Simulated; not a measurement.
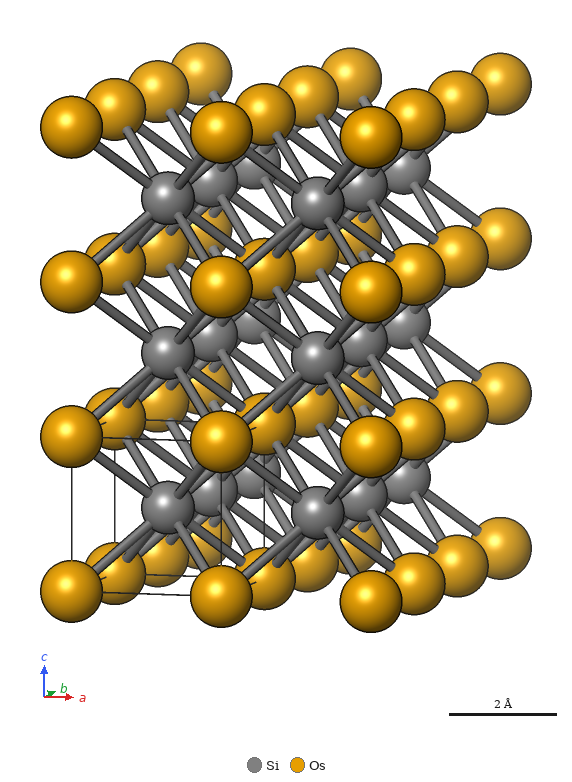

*The structure as given in the input (ball-and-stick view of the cell of the calculation, repeated 2 × 3 × 3, seen slightly off an axis).*

Near neighbours in the crystal (not all of them lie inside the picture): Si has 8 Os at 2.54 Å; Os has 8 Si at 2.54 Å.

# OsSi: single-point calculation

The run: single-point calculation of OsSi (2 atoms in the cell). Method and program: DFT, PBEsol, all-electron LAPW, Dirac equation with spin-orbit coupling; levels and slopes on a fine mesh.

The structure derives from a Materials Project entry. It belongs to a series of runs on one base structure; here: spin-orbit coupling on.

## The input
```yaml
crystal:
  lattice:
    - [2.93454209564, 0.0, 0.0]
    - [0.0, 2.93454209564, 0.0]
    - [0.0, 0.0, 2.93454209564]
  atoms:
    - { symbol: Si, position: [0.5, 0.5, 0.5] }
    - { symbol: Os, position: [0.0, 0.0, 0.0] }
kpoints:
  mp_grid: { grid: [12, 12, 12] }
scf:
  occupations: { method: fermi_dirac, width: 0.08 }
hamiltonian:
  xc: pbesol
  pseudopotentials: { kind: all_electron, lapw: { basis_error: 0.001 } }
magnetization:
  noncollinear: true
  spin_orbit: true
output:
  forces: true
  stress: true
  eigenvalues: true
  eigenstates:
    nscf_kmesh: { grid: [14, 14, 14] }
    de_dk: true
    e_range: [-14, 14]
checkpoint:
  write: ck
  write_wavefunctions: false
```

Hardware: 1 thread of Arm Neoverse V1, 24 GiB of memory available, shared host.

Launch command:
```bash
dft run input.yaml --threads 1 --pin off --max-ram 3072MiB --backend cpu --events-out ev --progress --plain --runs-dir out
```

## Log
```
LAPW: plane waves up to 8.204 Å⁻¹, error target 1.0e-3 eV per atom; Dirac's equation on spinors; Si in spheres of 1.117 Å, 12 of its electrons in bands; Os in spheres of 1.424 Å, 40 of its electrons in bands (how accurate: hamiltonian.pseudopotentials.lapw.basis_error, Limitations)
Engine: dft, aarch64-unknown-linux-gnu
Pseudopotentials: kind: all_electron
Pseudopotential: Si, LAPW, valence charge 12, lapw/all_electron/dirac/gaussian/Si, Dirac's equation, gaussian nucleus
Pseudopotential: Os, LAPW, valence charge 40, lapw/all_electron/dirac/gaussian/Os, Dirac's equation, gaussian nucleus
Functional definition: PBEsol
  exchange = pbesol_x
  correlation = pbesol_c
non-collinear run that drives no moment, with spin-orbit: no starting moment large enough to seed its density (crystal.atoms[].spin), no starting occupations that ask for one, no magnetisation constraint and no magnetic field, so the semilocal B_xc is pinned to zero
Crystal: 2 atoms, lattice volume = 25.271 Å³
Basis set: ecut = 256.42784923351303 eV, 251 PW (Γ), exchange–correlation at level 2
Bands: 64, of which v1, the nominal top of the filled ones, is band 52 counted from 1 (51 counted from 0)
Symmetry: 48 space group operations + 48 with time reversal
Magnetic group: BNS 221.93 (UNI 1595), of the structure as read, at distance tolerance 2.9e-5 Å
k-points: 84 of 1728
Non-local potential: Si, projectors of the file, none
Non-local potential: Os, projectors of the file, none
Initial density: superposition of atomic densities (chi_scale 0.1, normalization cell, long waves kept (reshape's long-wave potential 0.00 eV rms))
Initial wavefunctions: plane waves of lowest kinetic energy (no species holds an atomic orbital)
Functional: x = pbesol(κ = 0.804, μ = 0.12345679012345678), c = pbesol(β = 0.046)
iter 1 solved again at ethr=1.72e-4 eV; its pass at ethr=1.00e-1 eV (dr2=8.92e-2 eV) is discarded
SCF iter   1: F=—  HF=-477932.265781 eV  |F-HF|=—  |Δ(HF+E_count)|=         —  Δρ=2.28e-2  dr2=8.92e-2  dr2_m=0.00e0 (ungated)  ethr=1.72e-4  |M|=0.00e0 ∫|m|=0.00e0 μB  β_m=0.30  ⟨swp⟩=3.0  Hψ=35055  notcnv=0
preconditioner: auto → Kerker (q_TF=auto, 3.077 Å⁻¹)  [metal: Δε(μ)=0.178 eV  Ē_g=11.615 eV  σ=0.080 eV  W_gap=0.49  n_scr=18 (ndim 8)  ℏωp=25.6 eV  f_vac=0.000  D(μ)=0.31/eV (n_scr^D=0)]
spin=Noncollinear: Kerker preconditioning applied to the charge; magnetization (m_x, m_y, m_z) channels mix plain (no charge-response kernel on spin).
SCF iter   2: F=—  HF=-477932.192237 eV  |F-HF|=—  |Δ(HF+E_count)|=   7.35e-2  Δρ=1.97e-2  dr2=1.01e-1  dr2_m=0.00e0 (ungated)  ethr=1.71e-4  |M|=0.00e0 ∫|m|=0.00e0 μB  β_m=0.47  ⟨swp⟩=2.0  Hψ=15227  notcnv=0
SCF iter   3: F=—  HF=-477932.147875 eV  |F-HF|=—  |Δ(HF+E_count)|=   4.44e-2  Δρ=1.01e-2  dr2=2.73e-2  dr2_m=0.00e0 (ungated)  ethr=1.71e-4  |M|=0.00e0 ∫|m|=0.00e0 μB  β_m=0.53  ⟨swp⟩=2.0  Hψ=15815  notcnv=0
SCF iter   4: F=—  HF=-477932.137416 eV  |F-HF|=—  |Δ(HF+E_count)|=   1.05e-2  Δρ=4.45e-3  dr2=7.23e-3  dr2_m=0.00e0 (ungated)  ethr=5.25e-5  |M|=0.00e0 ∫|m|=0.00e0 μB  β_m=0.76  ⟨swp⟩=2.0  Hψ=15056  notcnv=0
iter 5 solved again at ethr=6.26e-7 eV; its pass at ethr=1.39e-5 eV (dr2=3.26e-4 eV) is discarded
SCF iter   5: F=—  HF=-477932.136862 eV  |F-HF|=—  |Δ(HF+E_count)|=         —  Δρ=8.97e-4  dr2=3.25e-4  dr2_m=0.00e0 (ungated)  ethr=6.26e-7  |M|=0.00e0 ∫|m|=0.00e0 μB  β_m=0.73  ⟨swp⟩=2.0  Hψ=26092  notcnv=0
the basis was enlarged: its passes take 8.2 MiB over the memory plan, 1 of 1 planned eigensolver slots
SCF iter   6: F=—  HF=-477932.136678 eV  |F-HF|=—  |Δ(HF+E_count)|=   1.85e-4  Δρ=4.66e-4  dr2=6.01e-5  dr2_m=0.00e0 (ungated)  ethr=6.25e-7  |M|=0.00e0 ∫|m|=0.00e0 μB  β_m=0.70  ⟨swp⟩=2.0  Hψ=15238  notcnv=0
SCF iter   7: F=—  HF=-477932.136658 eV  |F-HF|=—  |Δ(HF+E_count)|=   1.97e-5  Δρ=2.59e-4  dr2=1.91e-5  dr2_m=0.00e0 (ungated)  ethr=1.16e-7  |M|=0.00e0 ∫|m|=0.00e0 μB  β_m=0.82  ⟨swp⟩=2.0  Hψ=15238  notcnv=0
SCF iter   8: F=—  HF=-477932.136656 eV  |F-HF|=—  |Δ(HF+E_count)|=   2.16e-6  Δρ=5.98e-5  dr2=7.60e-7  dr2_m=0.00e0 (ungated)  ethr=3.67e-8  |M|=0.00e0 ∫|m|=0.00e0 μB  β_m=0.91  ⟨swp⟩=2.0  Hψ=15238  notcnv=0
SCF iter   9: F=—  HF=-477932.136656 eV  |F-HF|=—  |Δ(HF+E_count)|=   2.67e-8  Δρ=1.76e-5  dr2=6.42e-8  dr2_m=0.00e0 (ungated)  ethr=1.46e-9  |M|=0.00e0 ∫|m|=0.00e0 μB  β_m=0.95  ⟨swp⟩=2.0  Hψ=15238  notcnv=0
SCF iter  10: F=—  HF=-477932.136656 eV  |F-HF|=—  |Δ(HF+E_count)|=  4.66e-10  Δρ=3.28e-6  dr2=2.07e-9  dr2_m=0.00e0 (ungated)  ethr=1.24e-10  |M|=0.00e0 ∫|m|=0.00e0 μB  β_m=0.96  ⟨swp⟩=2.0  Hψ=15238  notcnv=0
SCF iter  11: F=—  HF=-477932.136656 eV  |F-HF|=—  |Δ(HF+E_count)|=  2.33e-10  Δρ=1.26e-6  dr2=3.69e-10  dr2_m=0.00e0 (ungated)  ethr=1.03e-11 (applied; sched 3.99e-12)  |M|=0.00e0 ∫|m|=0.00e0 μB  β_m=0.89  ⟨swp⟩=2.0  Hψ=15238  notcnv=0
SCF iter  12: F=—  HF=-477932.136656 eV  |F-HF|=—  |Δ(HF+E_count)|=  8.15e-10  Δρ=4.10e-7  dr2=3.93e-11  dr2_m=0.00e0 (ungated)  ethr=1.03e-11 (applied; sched 1.00e-12)  |M|=0.00e0 ∫|m|=0.00e0 μB  β_m=0.92  ⟨swp⟩=2.0  Hψ=15238  notcnv=0
SCF iter  13: F=-477932.136656 eV  HF=-477932.136656 eV  |F-HF|=5.82e-11  |Δ(HF+E_count)|=  5.24e-10  Δρ=6.72e-8  dr2=5.60e-13  dr2_m=0.00e0 (ungated)  ethr=1.03e-11 (applied; sched 1.00e-12)  |M|=0.00e0 ∫|m|=0.00e0 μB  ⟨swp⟩=2.0  Hψ=15238  notcnv=0
SCF 1 converged in 13 iterations: F = -477932.136656 eV  dr2 = 5.60e-13
```

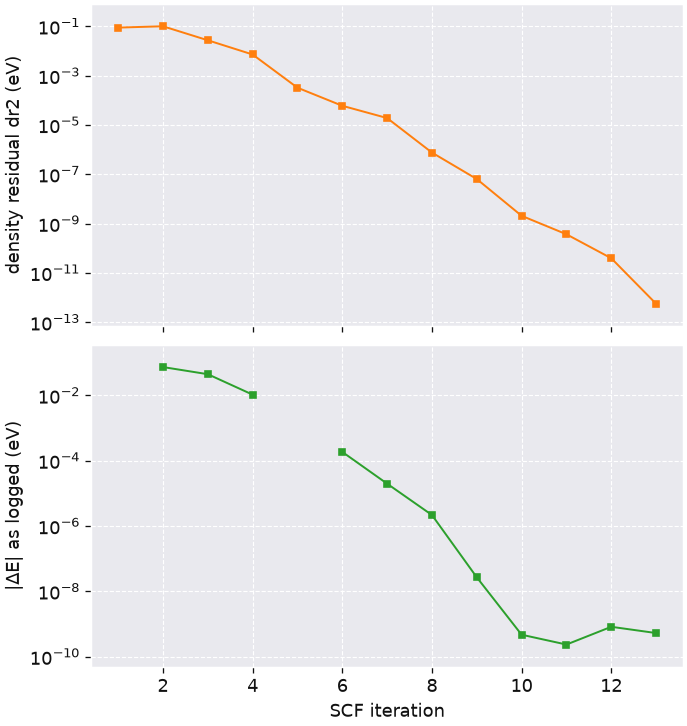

*Convergence of the self-consistent field: density residual dr2 and size of the energy change against the SCF iteration.*

The residual falls almost steadily, with no more than small rises.

```
NSCF: frozen V_eff on 120 k-points
SCF converged after 13 iterations
Magnetization: |M| = 0.0000 μB,  M = (+0.0000, +0.0000, +0.0000) μB
Absolute magnetization: 0.0000 μB (∫|m|)
  site 0: m = (+0.0000, +0.0000, +0.0000) μB, |m| = 0.0000 μB  (R = 1.12 Å)
  site 1: m = (+0.0000, +0.0000, +0.0000) μB, |m| = 0.0000 μB  (R = 1.42 Å)
Free energy (F): -477932.136656 eV
Harris-Foulkes:  -477932.136656 eV  (|F-HF|=5.82e-11)
Internal energy: -477932.130036 eV  (E = F + TS)
E sigma→0 (E₀):  -477932.133346 eV
Entropy (-TS):   -0.006620 eV (-3.310 meV/atom)
Fermi energy:    25.461755 eV
--- Per-component energies (eV) ---
  E_band       = -3317.326665
  E_kinetic    = 541139.611694
  E_xc         = -9705.834489
  E_electrostatic = -1009365.907241  (all electrons and nuclei)
  E_smearing   = -0.006620  (= −TS)
  E_closure    = 0.000000  (closes the sum)
  E_atoms      = -477913.332298  (free atoms, spherical and without spin; not in F)
  Σ components = -477932.136656   (vs F -477932.136656, Δ=0.00e0)
  Basis errors (estimates in eV, not in F): energy 2.7e-4 per atom: plane waves 2.3e-4 (1.2e-4 summed), levels above the bands 7.2e-49, relativity 1.6e-7, radial functions 4.0e-5, core shells 2.5e-7; eigenvalues (radial functions only) 2.2e-6; not estimated: angular momenta, meshes, grids; target (lapw.basis_error) 1.0e-3; muffin-tin radii Si 1.117 Å, Os 1.424 Å
--- Forces (eV/Å), atoms counted from 1 ---
  atom   1  Si     0.00000000     0.00000000     0.00000000
  atom   2  Os    -0.00000000     0.00000000     0.00000000
  max |Σ_I F_I| component: 2.66e-27 eV/Å
--- Stress (GPa, compression-positive) ---
        0.082098      -0.000000       0.000000
       -0.000000       0.082098      -0.000000
        0.000000      -0.000000       0.082098
  P = ⅓ Tr σ = 0.0821 GPa (0.821 kbar)
--- Band table (eV; the first three rows and the last of 84) ---
  k-point 0: bands = ["-249.9168", "-249.9168", "-249.9168", "-249.9168", "-235.3919", "-235.3919", "-235.3919", "-235.3919", "-235.3580", "-235.3580", "-108.9874", "-108.9874", "-65.7088", "-65.7088", "-65.0633", "-65.0633", "-65.0633", "-65.0633", "-60.5838", "-60.5838", "-29.0197", "-29.0197", "-22.6135", "-22.6135", "-22.6135", "-22.6135", "-22.5774", "-22.5774", "-19.8185", "-19.8185", "-19.7996", "-19.7996", "-19.7996", "-19.7996", "-19.7655", "-19.7655", "-16.7790", "-16.7790", "-16.7790", "-16.7790", "11.2852", "11.2852", "19.7357", "19.7357", "19.7357", "19.7357", "24.6803", "24.6803", "24.6803", "24.6803", "25.3584", "25.3584", "27.0776", "27.0776", "27.8738", "27.8738", "27.8738", "27.8738", "34.8764", "34.8764", "35.3898", "35.3898", "35.3898", "35.3898"]
  k-point 1: bands = ["-249.9168", "-249.9168", "-249.9168", "-249.9168", "-235.3919", "-235.3919", "-235.3919", "-235.3919", "-235.3580", "-235.3580", "-108.9874", "-108.9874", "-65.7089", "-65.7089", "-65.0634", "-65.0634", "-65.0633", "-65.0633", "-60.5830", "-60.5830", "-29.0224", "-29.0224", "-22.6136", "-22.6136", "-22.6135", "-22.6135", "-22.5774", "-22.5774", "-19.8186", "-19.8186", "-19.7997", "-19.7997", "-19.7995", "-19.7995", "-19.7655", "-19.7655", "-16.7951", "-16.7951", "-16.7768", "-16.7768", "11.4316", "11.4316", "19.7530", "19.7530", "19.7952", "19.7952", "24.2591", "24.2591", "24.5022", "24.5022", "25.1385", "25.1385", "27.0376", "27.0376", "27.9388", "27.9388", "28.3881", "28.3881", "34.9008", "34.9008", "35.1282", "35.1282", "36.0077", "36.0077"]
  k-point 2: bands = ["-249.9168", "-249.9168", "-249.9168", "-249.9168", "-235.3919", "-235.3919", "-235.3919", "-235.3919", "-235.3580", "-235.3580", "-108.9874", "-108.9874", "-65.7090", "-65.7090", "-65.0636", "-65.0636", "-65.0633", "-65.0633", "-60.5808", "-60.5808", "-29.0298", "-29.0298", "-22.6137", "-22.6137", "-22.6135", "-22.6135", "-22.5773", "-22.5773", "-19.8188", "-19.8188", "-19.7998", "-19.7998", "-19.7993", "-19.7993", "-19.7655", "-19.7655", "-16.8388", "-16.8388", "-16.7708", "-16.7708", "11.8617", "11.8617", "19.6917", "19.6917", "19.9641", "19.9641", "23.4775", "23.4775", "23.8501", "23.8501", "25.0741", "25.0741", "26.2834", "26.2834", "28.8937", "28.8937", "29.4549", "29.4549", "33.7801", "33.7801", "35.2813", "35.2813", "37.9187", "37.9187"]
  k-point 83: bands = ["-249.9168", "-249.9168", "-249.9168", "-249.9168", "-235.3919", "-235.3919", "-235.3919", "-235.3919", "-235.3580", "-235.3580", "-108.9870", "-108.9870", "-65.7101", "-65.7101", "-65.0647", "-65.0647", "-65.0647", "-65.0647", "-60.5490", "-60.5490", "-29.1332", "-29.1332", "-22.6146", "-22.6146", "-22.6146", "-22.6146", "-22.5767", "-22.5767", "-19.8215", "-19.8215", "-19.7990", "-19.7990", "-19.7990", "-19.7990", "-19.7655", "-19.7655", "-17.0512", "-17.0512", "-17.0512", "-17.0512", "17.7279", "17.7279", "17.7279", "17.7279", "17.9557", "17.9557", "21.8980", "21.8980", "26.2793", "26.2793", "27.0263", "27.0263", "27.0263", "27.0263", "28.2687", "28.2687", "28.2687", "28.2687", "33.0372", "33.0372", "33.0372", "33.0372", "33.5927", "33.5927"]
--- Fermi surface from the table of eigenstates, both spin states counted (twice the sheets' area in a run without spin) ---
  How far the three rows differ hints at the mesh's error and does not bound it.
  reading                E - E_F (eV)   area (Å⁻²)  resistivity times mean free path along x, y, z (Ω·m²), under one mean free path over the surface
  by tetrahedra                0.1474       13.699  2.2317e-15  2.2317e-15  2.2317e-15
  by the states' slopes        0.0187       17.265  1.7707e-15  1.7707e-15  1.7707e-15
  on every second point        0.2654        7.221  4.2339e-15  4.2339e-15  4.2339e-15
```

## Key numbers

- outcome: converged
- space group (tolerance 0.01 Å): Pm-3m (221)
- electrons in bands (core shells apart): 52
- free energy: −477932.1367 eV
- Fermi energy: 25.462 eV
- net moment of the cell: 0.00 μB
- integrated absolute moment: 0.00 μB
- pressure: 0.08 GPa
- largest force (length of the vector): under 0.001 eV/Å
- wall time: 6.7 min
- peak memory: 0.75 GiB
